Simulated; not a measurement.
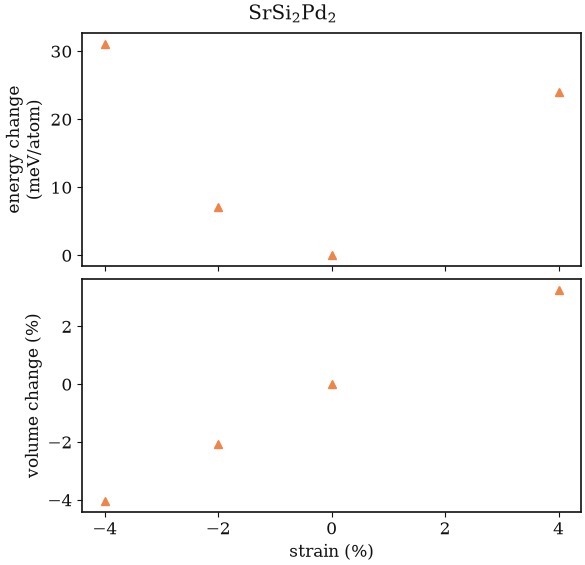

The plot gives the computed energy change and volume change against strain for SrSi₂Pd₂, space group I4/mmm (No. 139).

Starting cell:
```xyz
10
Lattice="4.3086 0.0000 0.0000 0.0000 4.3086 0.0000 0.0000 0.0000 9.9709" Properties=species:S:1:pos:R:3 pbc="T T T"
Sr    0.0000    0.0000    0.0000
Sr    2.1543    2.1543    4.9854
Si    0.0000    0.0000    3.7200
Si    2.1543    2.1543    1.2655
Si    2.1543    2.1543    8.7054
Si    0.0000    0.0000    6.2509
Pd    0.0000    2.1543    2.4927
Pd    2.1543    0.0000    2.4927
Pd    2.1543    0.0000    7.4782
Pd    0.0000    2.1543    7.4782
```

Calculation: energy, stress and cell of a relaxed crystal along a series of strains, atoms and what the cell freedom names relaxed within the symmetry; plane waves with PAW datasets, Γ-centred k mesh; energies extrapolated to zero smearing. Level: r2SCAN, no spin polarisation.

```tsv
setting	value
wave cutoff	500 eV
k mesh	8×8×4
occupations	Gaussian
smearing width	0.1 eV
strain kind	biaxial in the ab plane
cell freedom	length and tilt of c free
```

The point at strain 2 % is left out of the plot. What does the calculation give there?

```
strain (%)  energy change (meV/atom)  volume change (%)
         2                      6.78               1.89
```

Wall times with 10 atoms in the input: r2SCAN single point, 53 s on one thread of Arm Neoverse V2; r2SCAN cell relaxation (4 runs), 4.1 to 6.1 min each on one thread of Intel Xeon Platinum 8259CL (Skylake/Cascade Lake). This isn't a like-for-like benchmark. The hosts were shared, and the program was a development build.
